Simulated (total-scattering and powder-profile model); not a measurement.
# Reading crystallite size from peak widths: V₃Si

V₃Si (space group Pm3̄n, No. 223), a = 4.732 Å. The lines were simulated for Mo Kα₁ and Kα₂ radiation with everything equal but the crystallites: large ones, ones of 50 nm and 30 nm, and ones with a microstrain of 0.2 %. The left panel shows the shape that the simulation gives one line, without its neighbours; the right one shows the widths of all lines. All widths are those of the Kα₁ line alone; the Kα₂ line beside it widens the peak that is measured.

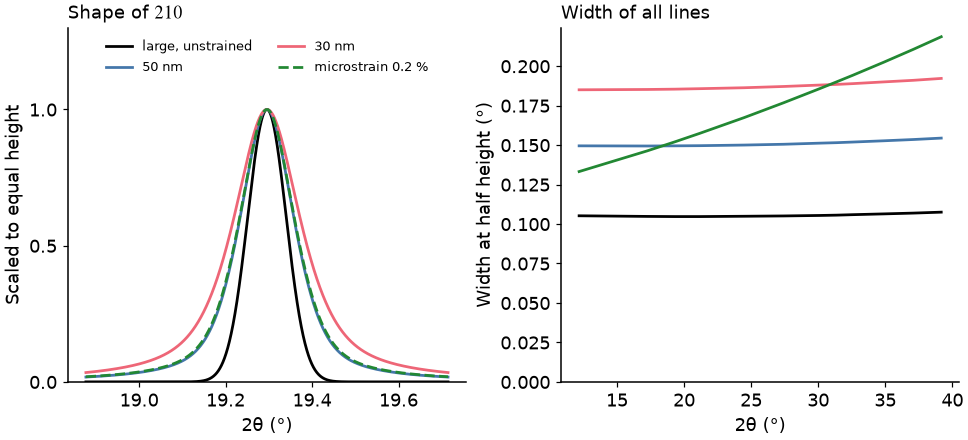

(210) at 19.3° is 0.105° wide for large, unstrained crystallites, which is the instrument's share, and 0.185° for crystallites of 30 nm. Scherrer's formula D = 0.9λ/(β cos θ), with the difference of 0.081° as β, gives 46 nm against the 30 nm put in; the two widths don't simply add, since the instrument's part is Gaussian and that of the size Lorentzian. Microstrain, a spread of the lattice constants, broadens lines by 4ε tan θ and so acts most at high angles (0.133° to 0.219° wide over this range at 0.2 %), while the size broadens them by 1/cos θ, nearly evenly at low angles. That difference tells the two apart.
